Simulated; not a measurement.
# TiO2 (I4_1/amd): the host for defect calculations

Aim: the runs on the perfect crystal TiO2 (I4_1/amd) that a defect calculation needs first.

Program: an electronic-structure code. Level of theory: plane-wave PAW DFT, r2SCAN; relaxation of the host's cell and atoms; PAW set soft_1, in the first sound run; inputs show where later runs differ. Results are calculated unless marked as measured.

Experimental background.

For TiO2, anatase (single crystal, quoted from earlier work), “Preparation of hydrogen, fluorine and chlorine doped and co-doped titanium dioxide photocatalysts: a theoretical and experimental approach” (2021, pmc:7952686) quotes earlier work: lattice constant a (a = b, tetragonal cell) 3.782 Å [literature value quoted in the paper's theory part]; lattice constant c (c, tetragonal cell) 9.502 Å [literature value quoted in the paper's theory part].

For TiO2, anatase (commercial powder, mean particle diameter 143 nm, hand pressed, 300 K), “Part I: determination of a structure/property transformation mechanism responsible for changes in the point of zero change of anatase titania with decreasing particle size” (2024, pmc:11477903) gives, by UV-VIS-NIR reflection spectroscopy: band gap (indirect optical gap from reflection cut-off wavelength, 143 nm …) 3.261 eV [Gap from reflection cut-off wavelength, not a Tauc fit; hand-pressed powder; same powder …].

### Step 1. Starting point

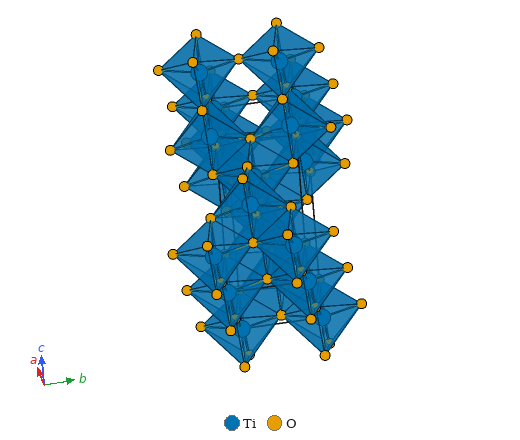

The starting structure, seen from a free direction (titanium blue, oxygen orange). 2×1×1 cells are drawn. This picture shows the conventional cell, with its axes. Some periodic images of atoms are drawn too.

### Step 2. Host cell relaxation

Cell and atoms are relaxed together, until forces and stress fall under their thresholds.

cell/input.yaml

```yaml
crystal:
  lattice:
    - [-1.8912698, 1.8912698, 4.8075108]
    - [1.8912698, -1.8912698, 4.8075108]
    - [1.8912698, 1.8912698, -4.8075108]
  atoms:
    - { symbol: Ti, position: [0.0, 0.0, 0.0] }
    - { symbol: Ti, position: [0.75, 0.25, 0.5] }
    - { symbol: O, position: [0.95715212, 0.45715212, 0.5] }
    - { symbol: O, position: [0.20715212, 0.20715212, 0.0] }
    - { symbol: O, position: [0.54284788, 0.04284788, 0.5] }
    - { symbol: O, position: [0.79284788, 0.79284788, 0.0] }
basis:
  ecutwfc: 500
  xc_grid: 2
hamiltonian:
  xc: r2scan
  pseudopotentials: { kind: paw, paw: { folder: soft_1 } }
kpoints:
  mp_grid: { grid: [10, 10, 10] }
scf:
  occupations: { method: fixed }
  max_iter: 100
relax:
  f_tol: 0.005
  max_steps: 60
  cell: {}
output:
  forces: true
  stress: true
checkpoint:
  write: "../cell.run"
  compress: false
  write_wavefunctions: false
  write_every: 100000
```

On the command line:

```sh
dft run input.yaml --threads 32 --pin off --max-ram 131891MiB --backend cuda --events-out ev --progress --plain --runs-dir out
```

Numbers of over 12 decimals in the logs are rounded to 6 here.

The log of the run:

```text
[... repeated set-up lines and file paths are left out, and long positions are rounded to six places ...]
basis.fft_grid_basis auto: the FFT boxes are laid along the combinations [[1, 0, 1], [0, 1, 1], [0, 0, 1]] of the cell's own vectors, 3.783, 3.783 and 5.501 Å long. The dense box has 30×30×45 points. [...]
Engine: dft, aarch64-unknown-linux-gnu
Pseudopotentials: kind: paw
Pseudopotential: Ti, paw, valence charge 12, recommended cutoff 500 eV (meta_gga), soft_1/Ti.paw
Pseudopotential: O, paw, valence charge 6, recommended cutoff 500 eV (meta_gga), soft_1/O.paw
Functional definition: r2SCAN
  parameter k0 = 0.174
  parameter k1 = 0.065
  parameter a1 = 4.9479
  exchange = r2scan_x(k0 = k0, k1 = k1, a1 = a1)
  correlation = r2scan_c
[...]
Crystal: 6 atoms, lattice volume = 68.784 Å³
Basis set: ecut = 500 eV, 1701 PW (Γ), FFT grids on a1+a3, a2+a3, a3, exchange–correlation on 60×60×90 points (8 copies of the dense FFT grid, shifted against one another)
Bands: 30, of which v1, the nominal top of the filled ones, is band 24 counted from 1 (23 counted from 0)
Symmetry: 16 space group operations
Space group: I41/amd (ITA 141), of the structure as read, at distance tolerance 4.1e-5 Å
k-points: 102 of 1000
Non-local potential: Ti, projectors of the file, l = 0: 3, l = 1: 2, l = 2: 3, l = 3: 1
Non-local potential: O, projectors of the file, l = 0: 2, l = 1: 2, l = 2: 1
PAW form: soft (Blöchl's): semilocal exchange-correlation on the pseudo side does not see the compensation charge
PAW frozen core: Ti, regenerated for the run's functional (the file was generated under x = pbe(κ = 0.804, μ = 0.219515), c = pbe(β = 0.066725))
PAW frozen core: O, regenerated for the run's functional (the file was generated under x = pbe(κ = 0.804, μ = 0.219515), c = pbe(β = 0.066725))
PAW one-centre angular grid: Ti, 590 points (default); XC on 160 Gauss nodes
PAW one-centre angular grid: O, 302 points (default); XC on 160 Gauss nodes
Initial density: superposition of atomic densities (chi_scale 0.1, normalization cell, long waves kept (reshape's long-wave potential 0.00 eV rms))
Initial wavefunctions: pseudopotential atomic-orbital guess
[...]
Functional: x = r2scan, c = r2scan; τ floored in thin density (d = 2e-4 eV/Å³)
SCF iter   1: F=—  HF=-7292.790080 eV  |Δ(HF+E_count)|=         —  Δρ=7.72e-2  dr2=4.35e0  dr2_τ=7.07e-1  Hψ=10350
preconditioner: auto → none  [insulator: Δε(μ)=3.128 eV  Ē_g=10.842 eV  n_scr=14 (ndim 8)  ℏωp=25.3 eV  f_vac=0.000  ε∞_Penn≈6.5]
SCF iter   2: F=—  HF=-7293.209637 eV  |Δ(HF+E_count)|=   4.20e-1  Δρ=8.63e-2  dr2=4.32e0  dr2_τ=5.23e-1  Hψ=6546
[...]
SCF iter   4: F=—  HF=-7292.644389 eV  |Δ(HF+E_count)|=   1.27e-2  Δρ=1.02e-2  dr2=6.15e-2  dr2_τ=2.17e-3  Hψ=4262
automatic band count: iteration 4 solves 28 bands in place of 30: the levels show a gap, and the empty bands left out lie too high to hold charge; the band table lists the bands solved (type scf.n_extra_bands for more)
SCF iter   5: F=—  HF=-7292.657189 eV  |Δ(HF+E_count)|=   1.28e-2  Δρ=1.60e-3  dr2=6.20e-4  dr2_τ=1.61e-4  Hψ=4596
[...]
SCF iter   8: F=-7292.658068 eV  HF=-7292.658068 eV  |Δ(HF+E_count)|=   3.02e-7  Δρ=6.20e-6  dr2=1.31e-8  dr2_τ=2.65e-9  Hψ=12726
SCF 1 converged in 8 iterations: F = -7292.658068 eV  dr2 = 1.31e-8
  greatest PAW one-centre occupation: 1.000 electrons in one spin orbital (limit 2), on the Ti atom at site 1 (counted from 0), in its partial waves of l = 0
relax step   1: F+E_penalty+E_count = -7292.65806804 eV  Δ(F+E_penalty+E_count) = +0.000e0 eV  max|allowed force component| = 4.050e-2 eV/Å  Δτ_max = 0.0000 Å  P = -1.137 GPa  Ω = 68.784 Å³  (8 SCF iters, dr2 threshold 1.00e-7 eV, accepted)
[... the SCF cycles and remarks between the steps are left out from here to the last step ...]
relax step   2: F+E_penalty+E_count = -7292.65942803 eV  Δ(F+E_penalty+E_count) = -1.360e-3 eV  max|allowed force component| = 1.492e-2 eV/Å  Δτ_max = 0.0000 Å  P = -0.326 GPa  Ω = 68.536 Å³  energy of the carried Pulay correction = +1.951e-4 eV  (5 SCF iters, dr2 threshold 6.00e-7 eV, accepted)
relax step   3: F+E_penalty+E_count = -7292.65962449 eV  Δ(F+E_penalty+E_count) = -1.965e-4 eV  max|allowed force component| = 1.599e-3 eV/Å  Δτ_max = 0.0001 Å  P = +0.009 GPa  Ω = 68.434 Å³  energy of the carried Pulay correction = +2.749e-4 eV  (5 SCF iters, dr2 threshold 5.24e-7 eV, accepted)
[...]
iter 1 solved again at ethr=4.50e-8 eV; its pass at ethr=3.10e-3 eV (dr2=2.16e-5 eV) is discarded
SCF iter   1: F=—  HF=-7292.659047 eV  |Δ(HF+E_count)|=         —  Δρ=1.92e-5  dr2=3.01e-8  dr2_τ=1.09e-7  Hψ=18927
[...]
SCF iter   2: F=—  HF=-7292.659339 eV  |Δ(HF+E_count)|=   2.92e-4  Δρ=9.70e-6  dr2=7.93e-9  dr2_τ=8.25e-9  Hψ=5110
SCF iter   3: F=—  HF=-7292.659339 eV  |Δ(HF+E_count)|=   1.84e-8  Δρ=4.92e-6  dr2=1.53e-8  dr2_τ=1.25e-9  Hψ=4488
SCF iter   4: F=—  HF=-7292.659339 eV  |Δ(HF+E_count)|=   2.76e-9  Δρ=8.21e-7  dr2=2.00e-10  dr2_τ=7.30e-11  Hψ=4488
SCF iter   5: F=-7292.659339 eV  HF=-7292.659339 eV  |Δ(HF+E_count)|=  5.73e-11  Δρ=1.23e-7  dr2=4.15e-12  dr2_τ=1.23e-12  Hψ=12957
SCF 4 converged in 5 iterations: F = -7292.659339 eV  dr2 = 4.15e-12
relax step   4: F+E_penalty+E_count = -7292.65933929 eV  Δ(F+E_penalty+E_count) = +2.852e-4 eV  max|allowed force component| = 1.572e-3 eV/Å  Δτ_max = 0.0000 Å  P = +0.011 GPa  Ω = 68.434 Å³  stress off target by 4.26e-2 GPa  SCF on the basis re-selected at this cell (its energy is not comparable with the rows above)  (5 SCF iters)
basis re-selected at this cell: Δ(F+E_penalty+E_count) = +2.852e-4 eV, ΔP = +0.002 GPa vs the last step (what re-selecting the basis moved, of the pressure what is left beyond the Pulay correction that the steps carried, after the strain that the cell walked [...]
SCF converged after 5 iterations
Free energy (F): -7292.659339 eV
Harris-Foulkes:  -7292.659339 eV  (|F-HF|=2.73e-12)
Internal energy: -7292.659339 eV  (E = F + TS)
E sigma→0 (E₀):  -7292.659339 eV
Fermi energy:    6.819322 eV
--- Per-component energies (eV) ---
  E_band       = -511.526548
  E_kinetic    = 1237.215415
  E_local      = -3680.625685  (includes V_loc(G=0)·N_el)
  E_nonlocal   = 317.879988
  E_hartree    = 1415.361100
  E_xc         = -511.569910
  E_vxc        = -735.440784  (∫ρ·V_xc dr)
  E_paw        = -2754.286045  (= ΣΔE_a)
  E_vpaw       = -528.600379  (= ΣTr[D̂ρ^β])
  E_aug_tail   = 0.001071  (compensation charges beyond the density's cutoff)
  E_vtau       = 47.321660  (kinetic-family band-sum trace: ∫τ·v_τ [+ j·A + Jᵃ·Aᵃ] dr)
  E_ewald      = -3316.000596
  E_core_change = -0.634677  (= ΣΔE_core)
  E_smearing   = -0.000000  (= −TS)
  E_closure    = -0.000000  (closes the sum)
  Σ components = -7292.659339   (vs F -7292.659339, Δ=0.00e0)
--- Forces (eV/Å), atoms counted from 1 ---
  atom   1  Ti    -0.00000000     0.00000000     0.00000000
  atom   2  Ti    -0.00000000     0.00000000     0.00000000
  atom   3  O     -0.00000000     0.00000000    -0.00157188
  atom   4  O      0.00000000    -0.00000000    -0.00157188
  atom   5  O     -0.00000000    -0.00000000     0.00157188
  atom   6  O     -0.00000000    -0.00000000     0.00157188
  max |Σ_I F_I| component: 2.60e-18 eV/Å
--- Stress (GPa, compression-positive) ---
        0.037964       0.000000      -0.000000
        0.000000       0.037964      -0.000000
        0.000000       0.000000      -0.042601
  P = ⅓ Tr σ = 0.0111 GPa (0.111 kbar)
--- Band table (eV; the first three rows and the last of 102) ---
  k-point 0: bands = ["-51.7614", "-51.7029", "-27.1617", "-26.9220", "-26.9220", "-26.8534", "-26.8534", "-26.7665", "-11.8275", [... rest cut ...]
  k-point 1: bands = ["-51.7596", "-51.7040", "-27.1611", "-26.9414", "-26.9290", "-26.8643", "-26.8536", "-26.7628", "-11.7305", [... rest cut ...]
--- Relaxed structure (3 steps of the walk, 3 accepted, 1 SCFs on fresh bases) ---
  F+E_penalty+E_count = -7292.65933929 eV   max|allowed force component| = 1.572e-3 eV/Å   (the final SCF, on the basis selected at the relaxed cell)
  cell:  # Å, volume = 68.4345 Å³
    - [-1.888614, 1.888614, 4.796547]
    - [1.888614, -1.888614, 4.796547]
    - [1.888614, 1.888614, -4.796547]
  atoms:
    - { symbol: Ti, position: [0, 0, 0] }
    - { symbol: Ti, position: [0.75, 0.25, 0.5] }
    - { symbol: O, position: [0.957160, 0.457160, 0.500000] }
    - { symbol: O, position: [0.207160, 0.207160, 0] }
    - { symbol: O, position: [0.542840, 0.042840, 0.5] }
    - { symbol: O, position: [0.792840, 0.792840, 0] }
```

The job ended after 2.9 s (1 × NVIDIA GB200 with 32 threads of Arm Neoverse V2, shared host; peak memory 1.1 GiB; 12 s of CPU time).

Relaxation path:

```
step  energy less that of the first step (eV)  largest force component (eV/Å)  pressure (GPa)  volume (Å³)
   1                                   0.0000                          0.0405           -1.14        68.78
   2                                  -0.0014                          0.0149           -0.33        68.54
   3                                  -0.0016                          0.0016            0.01        68.43
  4*                                  -0.0013                          0.0016            0.01        68.43
```

Relaxation steps marked * repeat the geometry before them on a plane-wave basis chosen anew for their cell, so energy and pressure can jump there.

Forces are held to the 16 operations that the run works with; a distortion that breaks them can't arise in this run.

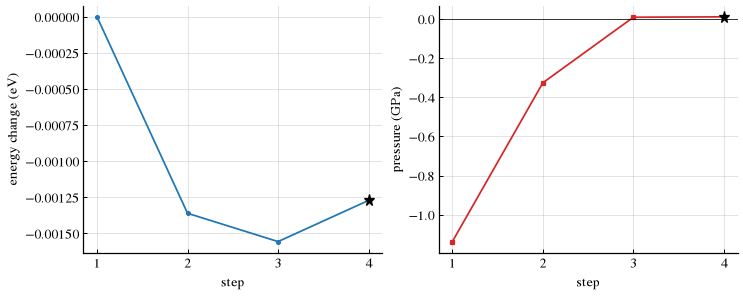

Energy and pressure along the relaxation. Stars mark steps on a basis chosen anew.

```
conventional cell, symmetrised  before  after  change
                         a (Å)   3.783  3.777  -0.1 %
                         b (Å)   3.783  3.777  -0.1 %
                         c (Å)   9.615  9.593  -0.2 %
              volume (Å³/atom)   11.46  11.41  -0.5 %
```

The relaxed structure:

```xyz
6
Lattice="-1.8886 1.8886 4.7965 1.8886 -1.8886 4.7965 1.8886 1.8886 -4.7965" Properties=species:S:1:pos:R:3 pbc="T T T"
Ti    0.0000    0.0000    0.0000
Ti    0.0000    1.8886    2.3983
O     0.0000    1.8886    4.3856
O     0.0000    0.0000    1.9873
O     0.0000    1.8886    0.4110
O     0.0000    0.0000    7.6058
```

This step gave:

```yaml
pressure: 0.01111 GPa
```

The relaxation ends with a largest force component of 0.0016 eV/Å and a pressure of 0.01 GPa.

### Step 3. Dielectric tensors of the host

The response to a uniform electric field gives the electronic dielectric tensor.

This step: plane-wave PAW DFPT, PBEsol; dielectric tensors, Born charges and zone-centre modes of the host; PAW set soft_1.

eps/input.yaml

```yaml
crystal:
  lattice:
    - [-1.8886139071, 1.8886139071, 4.7965469208]
    - [1.8886139071, -1.8886139071, 4.7965469208]
    - [1.8886139071, 1.8886139071, -4.7965469208]
  atoms:
    - { symbol: Ti, position: [0.0, 0.0, 0.0] }
    - { symbol: Ti, position: [0.75, 0.25, 0.5] }
    - { symbol: O, position: [0.9571603797, 0.4571603797, 0.5] }
    - { symbol: O, position: [0.2071603797, 0.2071603797, 0.0] }
    - { symbol: O, position: [0.5428396203, 0.0428396203, 0.5] }
    - { symbol: O, position: [0.7928396203, 0.7928396203, 0.0] }
basis:
  ecutwfc: 420
hamiltonian:
  xc: pbesol
  pseudopotentials: { kind: paw, paw: { folder: soft_1 }, xc_functional: pbe }
kpoints:
  mp_grid: { grid: [9, 9, 9] }
scf:
  occupations: { method: fixed }
  max_iter: 100
phonons:
  method: dfpt
  dielectric: true
  rigid_motions: translations
```

The log of the run:

```text
[...]
Crystal: 6 atoms, lattice volume = 68.434 Å³
Basis set: ecut = 420 eV, 1317 PW (Γ), exchange–correlation on 80×80×80 points (8 copies of the dense FFT grid, shifted against one another)
Bands: 30, of which v1, the nominal top of the filled ones, is band 24 counted from 1 (23 counted from 0)
Symmetry: 16 space group operations
k-points: 365 of 729 (irreducible under 1 space group operation, time reversal used)
[...]
SCF iter   1: F=—  HF=-7200.070294 eV  |Δ(HF+E_count)|=         —  Δρ=5.36e-2  dr2=2.13e0  Hψ=35877
[...]
SCF iter   2: F=—  HF=-7199.817006 eV  |Δ(HF+E_count)|=   2.53e-1  Δρ=4.31e-2  dr2=8.65e-1  Hψ=20944
[...]
SCF iter  10: F=-7199.750091 eV  HF=-7199.750091 eV  |Δ(HF+E_count)|=   1.81e-9  Δρ=3.41e-7  dr2=4.62e-11  Hψ=71048
SCF 1 converged in 10 iterations: F = -7199.750091 eV  dr2 = 4.62e-11
[...]
the response reads at least the filled bands of the reference SCF and the lowest empty band at each k-point, and that SCF's band table does not vouch for those bands. The notice of the band table in this run's record says why
[...]
NSCF: frozen V_eff on 1 k-points
[...]
NSCF: frozen V_eff on 75 k-points, pencils in batches of 32, up to order 120
[...]
DFPT response loops at q = (0, 0, 0) (fractional): preconditioner auto → Resta (q_TF=auto, 2.572 Å⁻¹)  ε∞=5.3 (no band partly filled); β = 1.00, the filter's whole step (`scf.mixing.beta` (0.50) is not read by the response loops at its default; [...]
[...]
DFPT response loops at Γ: preconditioner auto → Resta (q_TF=auto, 2.572 Å⁻¹)  ε∞=5.3 (no band partly filled); β = 1.00, the filter's whole step (`scf.mixing.beta` (0.50) is not read by the response loops at its default; [...]
── the response to a field inside a basis, on 10×10×10 k-points: an SCF that follows is theirs, and a resumed run solves both again ──
[...]
Bands: 25, of which v1, the nominal top of the filled ones, is band 24 counted from 1 (23 counted from 0)
k-points: 99 of 1000
[...]
Eigensolver: Dense (99 Hₖ)
SCF iter   1: F=—  HF=-7199.733375 eV  |Δ(HF+E_count)|=         —  Δρ=2.76e-4  dr2=1.15e-5
[...]
SCF iter   4: F=-7199.733379 eV  HF=-7199.733378 eV  |Δ(HF+E_count)|=   2.24e-6  Δρ=1.40e-5  dr2=5.93e-8
SCF 1 converged in 4 iterations: F = -7199.733379 eV  dr2 = 5.93e-8
[...]
SCF converged after 10 iterations
Free energy (F): -7199.750091 eV
[...]
Internal energy: -7199.750091 eV  (E = F + TS)
E sigma→0 (E₀):  -7199.750091 eV
Fermi energy:    7.077819 eV
[...]
--- Band table (eV; the first three rows and the last of 365) ---
[...]
--- Phonons (Γ-DFPT): 5 representative perturbations + reference (Σ response iterations 29) ---
  k mesh reduced under 1 symmetry operation, with k and −k counted as one. Each operation leaves every solved perturbation unchanged. A smaller set is not considered because the run solves the response to a homogeneous field
  ASR residual: 1.648e-4 → 0.000e0 eV/Å²; symmetrization residual: 3.228e-10 eV/Å²
  ASR residual per site (eV/Å²): 1.65e-4 1.65e-4 1.27e-4 1.27e-4 1.27e-4 1.27e-4
  Γ frequencies (cm⁻¹): 0.00 0.00 0.00 127.71 127.71 172.10 172.10 223.19 223.19 321.15 368.24 408.82 408.82 484.96 506.99 532.79 610.92 610.92
  ε∞ (high-frequency dielectric tensor):
        6.863646     0.000000    -0.000000
        0.000000     6.863646    -0.000000
       -0.000000    -0.000000     6.300011
  ε⁰ (static dielectric tensor: ions relaxed, cell fixed):
       65.678789     0.000000    -0.000000
        0.000000    65.678789    -0.000000
       -0.000000    -0.000000    30.221433
  ε⁰ − ε∞ (ionic part):
       58.815143     0.000000    -0.000000
        0.000000    58.815143    -0.000000
       -0.000000    -0.000000    23.921423
  softest optical mode at Γ: 127.71 cm⁻¹; the repairs (sum rule, projections) moved no ω² at Γ by more than (1.47 cm⁻¹)²
  Born effective charges Z* (e; rows j = field, columns β = displacement):
    site 0:
         6.54303    0.00000    0.00000
         0.00000    6.54303    0.00000
         0.00000   -0.00000    5.73606
    site 1:
         6.54303   -0.00000   -0.00000
        -0.00000    6.54303    0.00000
         0.00000    0.00000    5.73606
    site 2:
        -5.43404   -0.00000   -0.00000
         0.00000   -1.10899   -0.00000
         0.00000    0.00000   -2.86803
    site 3:
        -1.10899    0.00000   -0.00000
         0.00000   -5.43404   -0.00000
        -0.00000    0.00000   -2.86803
    site 4:
        -1.10899    0.00000    0.00000
         0.00000   -5.43404   -0.00000
        -0.00000   -0.00000   -2.86803
    site 5:
        -5.43404   -0.00000   -0.00000
         0.00000   -1.10899    0.00000
         0.00000   -0.00000   -2.86803
  Z* charge neutrality: 5.664e-3 e pre-enforcement
  solved inside a basis spanned on kpoints, on 10×10×10 k-points, its susceptibility summed on 10×10×14: ε∞ is read to err by 2.2e-2, Z* by 2.4e-2 e (field_mesh: kpoints solves on kpoints); Z* is corrected for what the basis lacks
  optical modes at Γ without the LO–TO term, one row a degenerate level:
      ω (cm⁻¹)  modes    IR ((D/Å)²/amu)
        127.71      2             0.0000
        172.10      2             0.0000
        223.19      2           157.4636
        321.15      1            79.1621
        368.24      1             0.0000
        408.82      2           102.4900
        484.96      1             0.0000
        506.99      1             0.0000
        532.79      1             0.0000
        610.92      2             0.0000
  optical modes at Γ + LO–TO along q̂ = [1.0000, 0.0000, 0.0000]:
      ω (cm⁻¹)  modes    IR ((D/Å)²/amu)
        127.71      2             0.0000
        172.10      2             0.0000
        223.19      1            78.7318
[...]
optical modes at Γ + LO–TO along q̂ = [0.0000, 1.0000, 0.0000]:
      ω (cm⁻¹)  modes    IR ((D/Å)²/amu)
[...]
610.92      2             0.0000
        831.88      1           128.6800
  optical modes at Γ + LO–TO along q̂ = [0.0000, 0.0000, 1.0000]:
      ω (cm⁻¹)  modes    IR ((D/Å)²/amu)
        127.71      2             0.0000
        172.10      2             0.0000
        223.19      2           157.4636
        368.24      1             0.0000
        408.82      2           102.4900
        484.96      1             0.0000
        506.99      1             0.0000
        532.79      1             0.0000
        610.92      2             0.0000
        703.39      1            79.1621
```

It took 15 s on 1 × NVIDIA GB200 with 32 threads; peak memory 3.8 GiB.

Electronic dielectric tensor:

```
6.86 0.00 0.00
0.00 6.86 0.00
0.00 0.00 6.30
```

Static dielectric tensor:

```
65.68  0.00  0.00
 0.00 65.68  0.00
 0.00  0.00 30.22
```

The principal values of the electronic dielectric tensor are 6.30, 6.86 and 6.86. The principal values of the static dielectric tensor are 30.22, 65.68 and 65.68.

(Part 1 of 2 ends here.)

[Logs are printed without paths, hosts, clocks, repeated set-up lines and the standing remarks that a program may print on its own settings, such as how far it seeks lower states.]

[Hosts, paths, dates, database ids (printed as entryN), source tags and the programs' standing remarks are cut or masked in the printed files.]

[Runs of the host that timed out are not shown.]

[For some hosts the program warned that the k-mesh of the response run may be too coarse for force constants and the static dielectric constant; such warnings are not always shown.]
